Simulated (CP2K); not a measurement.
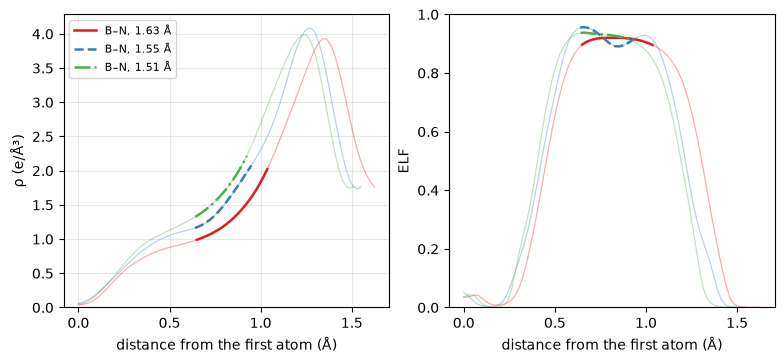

*BN. Valence charge density (pseudo) and electron localisation function along straight lines between neighbouring atoms. Thin, pale parts lie inside the atomic spheres.*

Space group P1; a structure from a database of computed crystals, not necessarily the ambient phase; changed on purpose from its base cell (atoms moved at random by about 0.05 A); not relaxed (largest force 1.8 eV/Å); computed pressure about 2 GPa in this cell.

The calculation used CP2K, Kohn-Sham DFT of a periodic cell, PBE, GTH-PBE with UZH-TZVP basis.

The density is the valence pseudo-density of a pseudopotential calculation; it isn't the true density close to the nuclei.

Input

```
&GLOBAL
  PROJECT bn_scf
  RUN_TYPE ENERGY_FORCE
  PRINT_LEVEL LOW
&END GLOBAL
&FORCE_EVAL
  METHOD QS
  STRESS_TENSOR ANALYTICAL
  &DFT
    BASIS_SET_FILE_NAME BASIS_MOLOPT_UZH
    POTENTIAL_FILE_NAME POTENTIAL_UZH
    &MGRID
      CUTOFF 450
      REL_CUTOFF 60
      NGRIDS 4
    &END MGRID
    &QS
      METHOD GPW
      EPS_DEFAULT 1.0E-10
    &END QS
    &KPOINTS
      SCHEME MONKHORST-PACK 12 12 6
      GAMMA_CENTERED T
      SYMMETRY T
      SYMMETRY_BACKEND SPGLIB
    &END KPOINTS
    &SCF
      SCF_GUESS ATOMIC
      EPS_SCF 1.0E-6
      MAX_SCF 100
      ADDED_MOS 14
      CHOLESKY OFF
      EPS_EIGVAL 1.0E-7
      &DIAGONALIZATION ON
        ALGORITHM STANDARD
      &END DIAGONALIZATION
      &MIXING ON
        METHOD BROYDEN_MIXING
        ALPHA 0.4
        BETA 1.5
        NBUFFER 8
      &END MIXING
      &SMEAR ON
        METHOD FERMI_DIRAC
        ELECTRONIC_TEMPERATURE [K] 580.226
      &END SMEAR
    &END SCF
    &XC
      &XC_FUNCTIONAL
        &GGA_X_PBE
        &END GGA_X_PBE
        &GGA_C_PBE
        &END GGA_C_PBE
      &END XC_FUNCTIONAL
    &END XC
    &PRINT
      &KPOINTS ON
      &END KPOINTS
      &MULLIKEN ON
      &END MULLIKEN
      &MO ON
        ENERGIES T
        OCCUPATION_NUMBERS T
        &EACH
          QS_SCF 0
        &END EACH
        ADD_LAST NUMERIC
      &END MO
      &LOWDIN ON
      &END LOWDIN
      &HIRSHFELD ON
        SHAPE_FUNCTION DENSITY
      &END HIRSHFELD
      &E_DENSITY_CUBE ON
        STRIDE 1
      &END E_DENSITY_CUBE
      &V_HARTREE_CUBE ON
        STRIDE 1
      &END V_HARTREE_CUBE
      &ELF_CUBE ON
        STRIDE 1
      &END ELF_CUBE
    &END PRINT
  &END DFT
  &SUBSYS
    &CELL
      ABC 2.5539396017 2.5539396017 4.2268550000
      ALPHA_BETA_GAMMA 90.0000000000 90.0000000000 120.0000000010
      PERIODIC XYZ
    &END CELL
    &COORD
      SCALED
      N   0.3334880000 0.6536870000 0.1223270000
      N   0.6682570000 0.3213090000 0.6214650000
      B   0.3232690000 0.6717890000 0.4884910000
      B   0.6967360000 0.3469010000 0.9952160000
    &END COORD
    &KIND N
      BASIS_SET TZVP-MOLOPT-PBE-GTH-q5
      POTENTIAL GTH-PBE-q5
    &END KIND
    &KIND B
      BASIS_SET TZVP-MOLOPT-PBE-GTH-q3
      POTENTIAL GTH-PBE-q3
    &END KIND
    &PRINT
      &ATOMIC_COORDINATES ON
      &END ATOMIC_COORDINATES
      &CELL ON
      &END CELL
    &END PRINT
  &END SUBSYS
  &PRINT
    &FORCES ON
    &END FORCES
    &STRESS_TENSOR ON
    &END STRESS_TENSOR
  &END PRINT
&END FORCE_EVAL
```

Command:

```sh
OMP_NUM_THREADS=1 cp2k.psmp -i bn_scf.inp -o bn_scf.out
```

Below, planes, directions and counts refer to the conventional cell (a = 2.55 Å, b = 2.55 Å, c = 4.23 Å, α = 90.00°, β = 90.00°, γ = 120.00°).

What can be read from the curves?

B–N (1.63 Å): the density is about 1.2 e/Å³ at the midpoint; the ELF peaks at about 0.90 between the atoms (a shared but strongly polarised pair).
B–N (1.55 Å): ρ at the midpoint is about 1.4 e/Å³; the ELF peaks at about 0.95 between the atoms (a polar covalent bond).
B–N (1.51 Å): ρ is about 1.6 e/Å³ halfway; the ELF peaks at about 0.95 between the atoms, as expected for a shared but strongly polarised pair.

Run time: the PBE single point behind this (4 atoms in its input) needed 2.3 min (wall time) on one thread of Arm Neoverse V2. The host was shared with other jobs, which can slow a run.
